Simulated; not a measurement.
**H on AlNi (110)**

This session takes AlNi and sets out to prepare the clean (110) slab, then compare the adsorption sites of H.

Computed with an electronic-structure code (DFT PBE, scalar-relativistic, plane waves, PAW, unless a step's input says otherwise).

### Step 1. The system as given

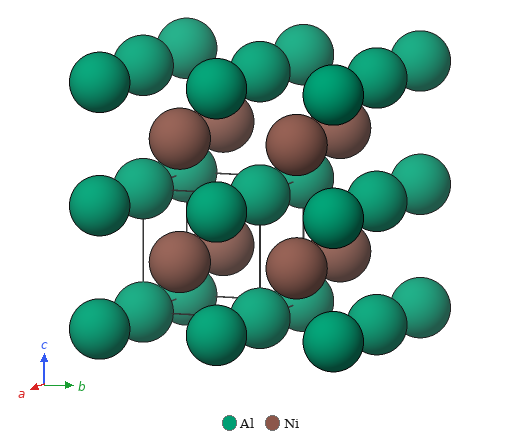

Start, viewed slightly off an axis; aluminium teal, nickel brown. 2×2×2 cells are drawn. Atoms on the faces are drawn again on the opposite ones.

Coordinates:

```xyz
2
Lattice="2.8931 0.0000 0.0000 0.0000 2.8931 0.0000 0.0000 0.0000 2.8931" Properties=species:S:1:pos:R:3 pbc="T T T"
Al    0.0000    0.0000    0.0000
Ni    1.4465    1.4465    1.4465
```

This cell was relaxed beforehand with the same method: volume 12.11 Å³/atom, gap on the mesh none (metal).

### Step 2. The slab

Planes are indexed in the bulk's conventional cell (Pm-3m (No. 221)), a = 2.893 Å, b = 2.893 Å, c = 2.893 Å, α = 90.00°, β = 90.00°, γ = 90.00°.

A (110) slab, 6.1 Å thick as cut, with 17 Å of vacuum, in a 2×2 surface cell; its outer planes are AlNi (top) and AlNi (bottom).

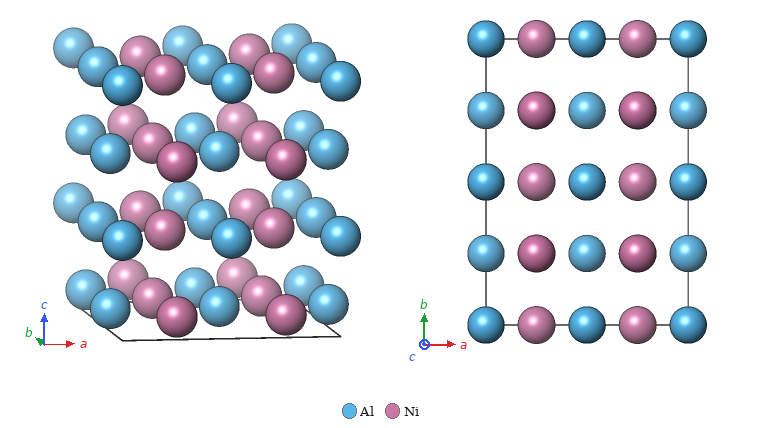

The slab as cut, seen from the side (left, normal up) and from above (right); aluminium blue, nickel pink. 1×1 surface cells are drawn, with atoms on the cell's edges repeated; the outline under the slab is one cell, and the vacuum is left out.

### Step 3. Relaxing the clean slab

Contents of input.yaml:

```yaml
crystal:
  lattice:
    - [5.786167035, 0.0, 0.0]
    - [0.0, 8.1828758951, 0.0]
    - [0.0, 0.0, 23.1371569213]
  atoms:
    - { symbol: Al, position: [0.0, 0.25, 0.3673744371] }
    - { symbol: Al, position: [0.0, 0.75, 0.3673744371] }
    - { symbol: Al, position: [0.5, 0.25, 0.3673744371] }
    - { symbol: Al, position: [0.5, 0.75, 0.3673744371] }
    - { symbol: Ni, position: [0.25, 0.5, 0.3673744371] }
    - { symbol: Ni, position: [0.25, 0.0, 0.3673744371] }
    - { symbol: Ni, position: [0.75, 0.5, 0.3673744371] }
    - { symbol: Ni, position: [0.75, 0.0, 0.3673744371] }
    - { symbol: Al, position: [0.0, 0.5, 0.455791479] }
    - { symbol: Al, position: [0.0, 0.0, 0.455791479] }
    - { symbol: Al, position: [0.5, 0.5, 0.455791479] }
    - { symbol: Al, position: [0.5, 0.0, 0.455791479] }
    - { symbol: Ni, position: [0.25, 0.75, 0.455791479] }
    - { symbol: Ni, position: [0.25, 0.25, 0.455791479] }
    - { symbol: Ni, position: [0.75, 0.75, 0.455791479] }
    - { symbol: Ni, position: [0.75, 0.25, 0.455791479] }
    - { symbol: Al, position: [0.0, 0.75, 0.544208521] }
    - { symbol: Al, position: [0.0, 0.25, 0.544208521] }
    - { symbol: Al, position: [0.5, 0.75, 0.544208521] }
    - { symbol: Al, position: [0.5, 0.25, 0.544208521] }
    - { symbol: Ni, position: [0.25, 0.0, 0.544208521] }
    - { symbol: Ni, position: [0.25, 0.5, 0.544208521] }
    - { symbol: Ni, position: [0.75, 0.0, 0.544208521] }
    - { symbol: Ni, position: [0.75, 0.5, 0.544208521] }
    - { symbol: Al, position: [0.0, 0.0, 0.6326255629] }
    - { symbol: Al, position: [0.0, 0.5, 0.6326255629] }
    - { symbol: Al, position: [0.5, 0.0, 0.6326255629] }
    - { symbol: Al, position: [0.5, 0.5, 0.6326255629] }
    - { symbol: Ni, position: [0.25, 0.25, 0.6326255629] }
    - { symbol: Ni, position: [0.25, 0.75, 0.6326255629] }
    - { symbol: Ni, position: [0.75, 0.25, 0.6326255629] }
    - { symbol: Ni, position: [0.75, 0.75, 0.6326255629] }
basis:
  ecutwfc: 420
kpoints:
  mp_grid: { grid: [5, 4, 1] }
hamiltonian:
  xc: pbe
scf:
  occupations: { method: gaussian, width: 0.1 }
output:
  forces: true
  eigenvalues: true
  write_density: true
  write_potential: true
  elf: true
  volumetric_format: npy
relax:
  adjacent_minimum: "off"
  f_tol: 0.03
  max_steps: 70
  constraints: [{ sites: [0, 1, 2, 3, 4, 5, 6, 7, 8, 9, 10, 11, 12, 13, 14, 15] }]
efield:
  axis: 3
  dipole_correction: true
```

Launch:

```
$ dft run input.yaml --threads 4 --pin off --max-ram 10240MiB --backend cpu --events-out ev --progress --plain --runs-dir out
```

Standard output:

```text
Warning: RAYON_NUM_THREADS=4 ignored (pool sized by the plan → 4); use --threads N
Engine: dft, aarch64-unknown-linux-gnu
Pseudopotentials: kind: paw
Pseudopotential: Al, paw, valence charge 3, recommended cutoff 420 eV (normal), Al.paw
Pseudopotential: Ni, paw, valence charge 18, recommended cutoff 420 eV (normal), Ni.paw
Functional definition: PBE
  parameter kappa = 0.804
  parameter beta = 0.06672455060314922
  exchange = pbe_x(kappa = kappa, mu = beta*pi^2/3)
  correlation = pbe_c(beta = beta)
Crystal: 32 atoms, lattice volume = 1095.486 Å³
Basis set: ecut = 420 eV, 21389 PW (Γ), exchange–correlation on 80×120×320 points (8 copies of the dense FFT grid, shifted against one another)
Bands: 202, of which v1, the nominal top of the filled ones, is band 168 counted from 1 (167 counted from 0)
Symmetry: 16 space group operations
k-points: 9 of 20
Non-local potential: Al, projectors of the file, l = 0: 2, l = 1: 2, l = 2: 1
Non-local potential: Ni, projectors of the file, l = 0: 3, l = 1: 2, l = 2: 3, l = 3: 1
PAW form: soft (Blöchl's): semilocal exchange-correlation on the pseudo side does not see the compensation charge
PAW one-centre angular grid: Al, 110 points (default); XC on 64 Gauss nodes
PAW one-centre angular grid: Ni, 590 points (default); XC on 64 Gauss nodes
Initial density: superposition of atomic densities (neutral atoms: chi_scale 0, normalization atom), corrected by the library's trained network
Initial wavefunctions: pseudopotential atomic-orbital guess
Functional: x = pbe(κ = 0.804, μ = 0.2195149727645171), c = pbe(β = 0.06672455060314922)
SCF iter   1: F=—  HF=-102046.761879 eV  |F-HF|=—  |Δ(HF+E_count)|=         —  Δρ=3.63e-3  dr2=4.17e-1  ethr=1.77e-3  p=0.000 e·Å  D=2.45e-14 V/Å  ΔV_dip=-0.00 eV  dr2_dipole=1.52e-7  V_vac-E_F(+/−)=4.83/4.83 eV  ⟨swp⟩=10.4  Hψ=8853  notcnv=0  defer=14
efield: sawtooth ramp at fractional position 0.9500 (placed from the atoms, in the widest stretch of the axis that holds none; the zero of the levels goes with the place), width 0.1000; the density the first Hamiltonian is built on has a dipole p = 0.000 e·Å; the dipole correction subtracts the counter field D = 2.45e-14 V/Å, which shifts the + side's vacuum level by -0.00 eV against the − side's; the planar-averaged density in the ramp window peaks in size at 4.3e-5 e/Å³
preconditioner: auto → LDOS  [metal: Δε(μ)=0.047 eV  Ē_g=5.640 eV  σ=0.100 eV  W_gap=0.26  n_scr=200 (ndim 8)  ℏωp=16.2 eV  f_vac=0.570  D(μ)=21.67/eV (n_scr^D=118)  β→1.0]
SCF iter   2: F=—  HF=-102046.768194 eV  |F-HF|=—  |Δ(HF+E_count)|=   6.32e-3  Δρ=2.03e-3  dr2=2.61e-2  ethr=1.24e-4  p=-0.000 e·Å  D=-7.65e-6 V/Å  ΔV_dip=0.00 eV  dr2_dipole=1.14e-7  V_vac-E_F(+/−)=4.85/4.85 eV  ⟨swp⟩=2.0  Hψ=3043  notcnv=0  defer=147
SCF iter   3: F=—  HF=-102046.769416 eV  |F-HF|=—  |Δ(HF+E_count)|=   1.22e-3  Δρ=1.69e-3  dr2=2.17e-2  ethr=7.77e-6  p=-0.000 e·Å  D=-8.87e-6 V/Å  ΔV_dip=0.00 eV  dr2_dipole=1.49e-8  V_vac-E_F(+/−)=4.84/4.84 eV  ⟨swp⟩=2.2  Hψ=2925  notcnv=0  defer=147
SCF iter   4: F=—  HF=-102046.768588 eV  |F-HF|=—  |Δ(HF+E_count)|=   8.27e-4  Δρ=2.31e-4  dr2=1.44e-3  ethr=6.47e-6  p=0.000 e·Å  D=6.98e-7 V/Å  ΔV_dip=-0.00 eV  dr2_dipole=6.23e-8  V_vac-E_F(+/−)=4.86/4.86 eV  ⟨swp⟩=2.1  Hψ=2334  notcnv=0  defer=147
SCF iter   5: F=—  HF=-102046.768467 eV  |F-HF|=—  |Δ(HF+E_count)|=   1.21e-4  Δρ=1.04e-4  dr2=2.79e-4  ethr=4.30e-7  p=-0.000 e·Å  D=-1.84e-6 V/Å  ΔV_dip=0.00 eV  dr2_dipole=3.62e-9  V_vac-E_F(+/−)=4.86/4.86 eV  ⟨swp⟩=2.6  Hψ=2505  notcnv=0  defer=147
SCF iter   6: F=—  HF=-102046.768496 eV  |F-HF|=—  |Δ(HF+E_count)|=   2.81e-5  Δρ=5.84e-5  dr2=2.46e-5  ethr=8.31e-8  p=-0.000 e·Å  D=-9.31e-7 V/Å  ΔV_dip=0.00 eV  dr2_dipole=3.88e-9  V_vac-E_F(+/−)=4.87/4.87 eV  ⟨swp⟩=2.0  Hψ=2386  notcnv=0  defer=147
SCF iter   7: F=-102046.768499 eV  HF=-102046.768499 eV  |F-HF|=6.66e-7  |Δ(HF+E_count)|=   3.93e-6  Δρ=1.89e-5  dr2=3.12e-6  ethr=6.70e-9  p=-0.000 e·Å  D=-5.88e-7 V/Å  ΔV_dip=0.00 eV  dr2_dipole=2.07e-10  V_vac-E_F(+/−)=4.87/4.87 eV  ⟨swp⟩=26.0  Hψ=22107  notcnv=0
SCF 1 converged in 7 iterations: F = -102046.768499 eV  dr2 = 3.12e-6
relax step   1: F+E_penalty+E_count = -102046.76849877 eV  Δ(F+E_penalty+E_count) = +0.000e0 eV  max|allowed force component| = 6.266e-1 eV/Å  Δτ_max = 0.0000 Å  (7 SCF iters, dr2 threshold 2.25e-5 eV, accepted)
[... 13 lines left out ...]
relax step   2: F+E_penalty+E_count = -102046.92062523 eV  Δ(F+E_penalty+E_count) = -1.521e-1 eV  max|allowed force component| = 3.684e-1 eV/Å  Δτ_max = 0.0523 Å  (7 SCF iters, dr2 threshold 2.45e-5 eV, accepted)
[... 26 lines left out ...]
relax step   4: F+E_penalty+E_count = -102047.00026883 eV  Δ(F+E_penalty+E_count) = -1.490e-3 eV  max|allowed force component| = 3.018e-2 eV/Å  Δτ_max = 0.0144 Å  (8 SCF iters, accepted)
[... 10 lines left out ...]
relax step   5: F+E_penalty+E_count = -102047.00060441 eV  Δ(F+E_penalty+E_count) = -3.356e-4 eV  max|allowed force component| = 2.414e-3 eV/Å  Δτ_max = 0.0043 Å  (7 SCF iters, accepted)
WARN: The input density's exchange-correlation potential varies sharply where the density is thin. Do not read a vacuum level from v_tot or v_xc, or from such a field of the output density. On a cell that repeats whose density bears no net charge and no dipole along the vacuum's axis use v_es (v_loc + v_h of the components); under efield.dipole_correction with no amplitude use v_es + v_field, which holds any external_charges[].barrier, or the levels of the report's work_function block, which leave it out; under a non-zero efield.amplitude the vacuum is tilted and has no level; on a cell that repeats and bears such a dipole with no correction it is tilted too, and efield.dipole_correction with no amplitude gives each side of its ramp a level where efield: is served; in a cell that repeats whose density bears a net charge (total_charge, or a fill off its count) it is curved and has none; of a slab under crystal.periodic whose density bears no net charge use v_es, which has a level on each side, short of where the two are joined; of another it falls or rises all the way out and has none; of a slab beside external_charges read slab_vacuum_level instead, which it has where they leave it neutral. The grid or the basis barely resolves most such structure, and the values can differ between equally converged runs; as a rule a tighter scf.convergence.dr2_threshold does not remove it. Where the density itself ripples (under the LDA too) a higher basis.ecutwfc lessens it. The files hold the spikes' plane waves up to the density's cutoff. Files: v_tot and the like, and their columns of v_z.tsv (output.write_potential); v_xc and the like, and their columns of v_comp_z.tsv (output.write_potential_components); where files of the output density stand in their place, no point of their own thin density is over the threshold below, and this is of outcome.potential() and, of a run that writes arrays (npy), the arrays of these names. Measured: with its Gaussian average of σ = 0.25 Å subtracted twice, the exchange-correlation potential is over 0.1 eV at 260 of the grid points where the equally averaged density (valence and model cores) is under 1e-3 e/Å³, and 0.187 eV at the most among them, at an averaged density of 6.5e-7 e/Å³. See output.write_potential in the manual, Limitations
SCF converged after 7 iterations
Free energy (F): -102047.000604 eV
Harris-Foulkes:  -102047.000604 eV  (|F-HF|=1.51e-7)
Internal energy: -102046.889097 eV  (E = F + TS)
E sigma→0 (E₀):  -102046.944851 eV
Entropy (-TS):   -0.111508 eV (-3.485 meV/atom)
Fermi energy:    1.788409 eV
Dipole field:    D = 0.005806 V/Å  (p = 0.035153 e·Å, saw-weighted, corrected)
Work function:   Φ+ = 4.7462 eV   Φ− = 4.8805 eV
Levels:          The Fermi level and band energies are counted from a zero that moves with the ramp; work functions are not
--- Per-component energies (eV) ---
  E_band       = -9373.240896
  E_kinetic    = 4932.508960
  E_local      = -432192.707564  (includes V_loc(G=0)·N_el)
  E_nonlocal   = 10375.670904
  E_hartree    = 209150.129934
  E_xc         = -1994.117630
  E_vxc        = -2214.263685  (∫ρ·V_xc dr)
  E_paw        = -33612.515621  (= ΣΔE_a)
  E_vpaw       = -8574.814024  (= ΣTr[D̂ρ^β])
  E_aug_tail   = 0.007758  (compensation charges beyond the density's cutoff)
  E_efield     = 0.000102  (sawtooth field / dipole correction)
  E_vefield    = 0.053766  (∫n·V_field dr)
  E_ewald      = 141294.134060
  E_smearing   = -0.111508  (= −TS)
  E_closure    = 0.000000  (closes the sum)
  Σ components = -102047.000604   (vs F -102047.000604, Δ=0.00e0)
--- Forces (eV/Å), atoms counted from 1 ---
  atom   1  Al    -0.00000000     0.00000000    -0.47580769
  atom   2  Al    -0.00000000    -0.00000000    -0.47580769
  atom   3  Al    -0.00000000     0.00000000    -0.47580769
  atom   4  Al    -0.00000000     0.00000000    -0.47580769
  atom   5  Ni    -0.00000000     0.00000000     0.62064563
  atom   6  Ni    -0.00000000    -0.00000000     0.62064563
  atom   7  Ni     0.00000000    -0.00000000     0.62064563
  atom   8  Ni     0.00000000     0.00000000     0.62064563
  atom   9  Al     0.00000000    -0.00000000    -0.46571169
  atom  10  Al     0.00000000    -0.00000000    -0.46571169
  atom  11  Al     0.00000000     0.00000000    -0.46571169
  atom  12  Al     0.00000000     0.00000000    -0.46571169
  atom  13  Ni    -0.00000000     0.00000000     0.32131502
  atom  14  Ni    -0.00000000     0.00000000     0.32131502
  atom  15  Ni    -0.00000000    -0.00000000     0.32131502
  atom  16  Ni     0.00000000    -0.00000000     0.32131502
  atom  17  Al     0.00000000     0.00000000     0.00241406
  atom  18  Al     0.00000000     0.00000000     0.00241406
  atom  19  Al     0.00000000     0.00000000     0.00241406
  atom  20  Al    -0.00000000     0.00000000     0.00241406
  atom  21  Ni     0.00000000     0.00000000    -0.00218853
  atom  22  Ni     0.00000000     0.00000000    -0.00218853
  atom  23  Ni    -0.00000000    -0.00000000    -0.00218853
  atom  24  Ni     0.00000000    -0.00000000    -0.00218853
  atom  25  Al     0.00000000    -0.00000000     0.00065973
  atom  26  Al     0.00000000     0.00000000     0.00065973
  atom  27  Al     0.00000000     0.00000000     0.00065973
  atom  28  Al     0.00000000    -0.00000000     0.00065973
  atom  29  Ni     0.00000000     0.00000000    -0.00130804
  atom  30  Ni     0.00000000     0.00000000    -0.00130804
  atom  31  Ni     0.00000000     0.00000000    -0.00130804
  atom  32  Ni     0.00000000     0.00000000    -0.00130804
  max |Σ_I F_I| component: 7.40e-5 eV/Å
--- Band table (eV; the first three rows and the last of 9) ---
[... 4 lines left out ...]
--- Relaxed structure (5 steps of the walk, 5 accepted, 0 SCFs on fresh bases) ---
  F+E_penalty+E_count = -102047.00060441 eV   max|allowed force component| = 2.414e-3 eV/Å
  atoms:
    - { symbol: Al, position: [0.0, 0.25, 0.3673744371] }
    - { symbol: Al, position: [0.0, 0.75, 0.3673744371] }
    - { symbol: Al, position: [0.5000000000000001, 0.25, 0.3673744371] }
    - { symbol: Al, position: [0.5000000000000001, 0.75, 0.3673744371] }
    - { symbol: Ni, position: [0.25000000000000006, 0.5, 0.3673744371] }
    - { symbol: Ni, position: [0.25000000000000006, 0.0, 0.3673744371] }
    - { symbol: Ni, position: [0.7500000000000002, 0.5, 0.3673744371] }
    - { symbol: Ni, position: [0.7500000000000002, 0.0, 0.3673744371] }
    - { symbol: Al, position: [0.0, 0.5, 0.45579147900000005] }
    - { symbol: Al, position: [0.0, 0.0, 0.45579147900000005] }
    - { symbol: Al, position: [0.5000000000000001, 0.5, 0.45579147900000005] }
    - { symbol: Al, position: [0.5000000000000001, 0.0, 0.45579147900000005] }
    - { symbol: Ni, position: [0.25000000000000006, 0.75, 0.45579147900000005] }
    - { symbol: Ni, position: [0.25000000000000006, 0.25, 0.45579147900000005] }
    - { symbol: Ni, position: [0.7500000000000002, 0.75, 0.45579147900000005] }
    - { symbol: Ni, position: [0.7500000000000002, 0.25, 0.45579147900000005] }
    - { symbol: Al, position: [2.3861236990414672e-33, 0.75, 0.5444162936190927] }
    - { symbol: Al, position: [-1.0387023216490015e-32, 0.25, 0.5444162936190927] }
    - { symbol: Al, position: [0.5000000000000001, 0.75, 0.5444162936190927] }
    - { symbol: Al, position: [0.5000000000000001, 0.25, 0.5444162936190927] }
    - { symbol: Ni, position: [0.25000000000000006, -2.942012638766318e-36, 0.5427686914083029] }
    - { symbol: Ni, position: [0.25000000000000006, 0.5, 0.5427686914083029] }
    - { symbol: Ni, position: [0.7500000000000002, -2.942012638766318e-36, 0.5427686914083029] }
    - { symbol: Ni, position: [0.7500000000000002, 0.5, 0.5427686914083029] }
    - { symbol: Al, position: [-3.19120641179565e-33, -2.666198953881976e-36, 0.635589543887664] }
    - { symbol: Al, position: [-1.0609617144822566e-33, 0.5, 0.635589543887664] }
    - { symbol: Al, position: [0.5000000000000001, -3.125888428689213e-36, 0.635589543887664] }
    - { symbol: Al, position: [0.5000000000000001, 0.5, 0.635589543887664] }
    - { symbol: Ni, position: [0.25000000000000006, 0.25, 0.6279994741406004] }
    - { symbol: Ni, position: [0.25000000000000006, 0.75, 0.6279994741406004] }
    - { symbol: Ni, position: [0.7500000000000002, 0.25, 0.6279994741406004] }
    - { symbol: Ni, position: [0.7500000000000002, 0.75, 0.6279994741406004] }
```

It took 8.6 min on 4 threads of Arm Neoverse V1, shared host; peak memory 4.5 GiB.

Relaxation path:

| step | E - E(step 1) (eV/cell) | largest force component (eV/Å) |
| --- | --- | --- |
| 1 | 0.0000 | 0.6266 |
| 2 | -0.1521 | 0.3684 |
| 3 | -0.2303 | 0.0636 |
| 4 | -0.2318 | 0.0302 |
| 5 | -0.2321 | 0.0024 |

Step 1 is the start.

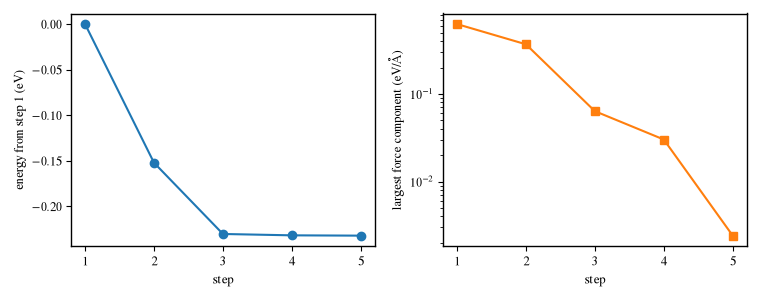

Energy and largest force along the relaxation.

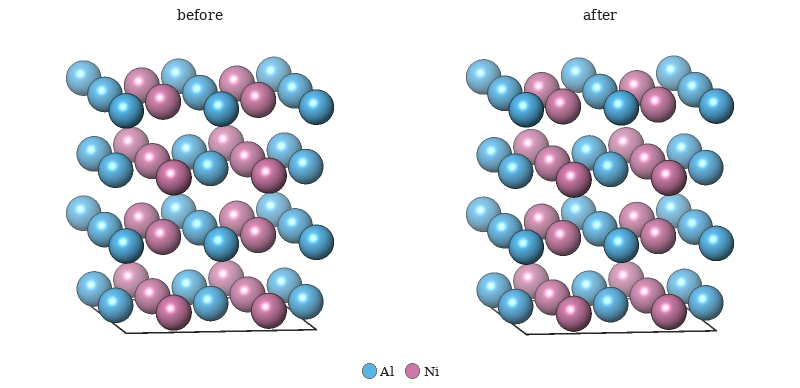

The structure before (left) and after (right) the relaxation, drawn at the same scale.

A dipole layer in the vacuum cancels the field that periodic copies would set up if the slab's two faces differ.

Atoms 1, 2, 3, 4, 5, 6, 7, 8, 9, 10, 11, 12, 13, 14, 15, 16, counted from 1, stay fixed.

Read from this run: work function 4.75 eV (top face), 4.88 eV (bottom face); dipole along +c 0.035 e·Å per cell.

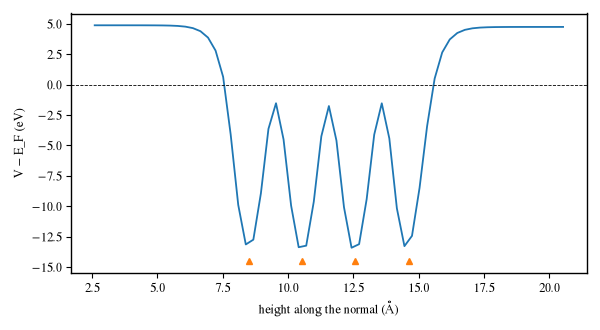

Plane-averaged electrostatic potential energy of an electron across the slab, counted from the Fermi level; triangles mark the atomic planes. The flat parts are the vacuum levels.

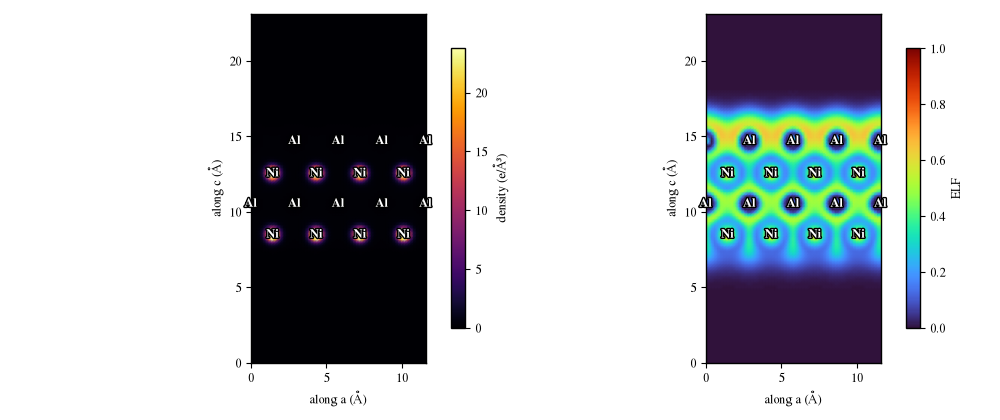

Density (left) and ELF (right) in a lattice plane of the grid's cell (edges 5.79 and 23.14 Å, at 0.000 of the third edge), which holds Ni and Al. Only atoms in the plane are labelled; the density scale stops at 23.76 e/Å³. Both are smooth fields of the valence electrons: close to the nuclei they are not physical.

Outside the cores ELF peaks at 0.74 beside Al, off the lines to its neighbours, 1.1 Å from Al; 0.53 in the shell around Al, 1.0 Å from Al; 0.53 on the Al–Ni line, 1.0 Å from Al.

(Part 1 of 4 ends here.)
